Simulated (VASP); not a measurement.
# Band structures of MoS₂ and MoSe₂

MoS₂ and MoSe₂ in one structure type (P6₃/mmc), both from a TB-mBJ calculation with spin–orbit coupling by VASP. They differ in one element alone, S and Se, which stand in one column of the periodic table. Each panel has its zero at its own valence-band top.

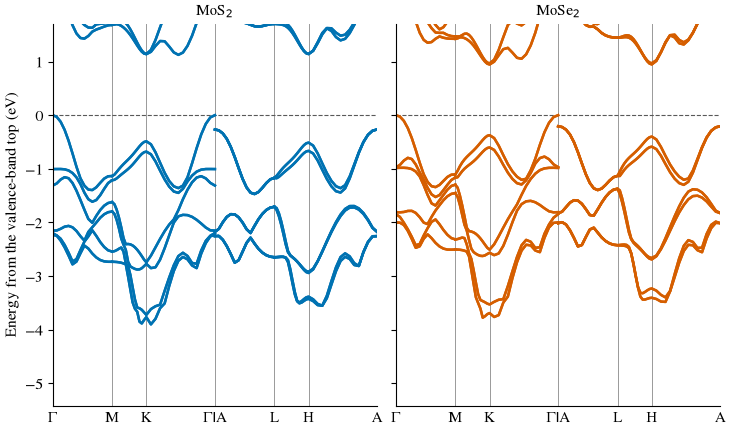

| compound | a (Å) | gap on the path (eV) | kind | valence top | conduction bottom |
| --- | --- | --- | --- | --- | --- |
| MoS₂ | 3.17 | 1.12 | indirect | Γ | between K and Γ (about 47 % of the way from K) |
| MoSe₂ | 3.29 | 0.95 | indirect | Γ | K |

From MoS₂ to MoSe₂ the gap falls, from 1.12 to 0.95 eV. Both gaps are indirect on this path. Spin–orbit coupling is included.

What the underlying runs cost (VASP, SCF and bands, TB-mBJ, spin-orbit, 6 atoms, cutoff 400 eV), all on 8 MPI ranks of Intel Xeon 6975P-C (Granite Rapids), shared host:

| formula | k-mesh | wall time |
| --- | --- | --- |
| MoS2 | 7×7×2 | 4.2 min |
| MoSe2 | 8×8×2 | 4 min |
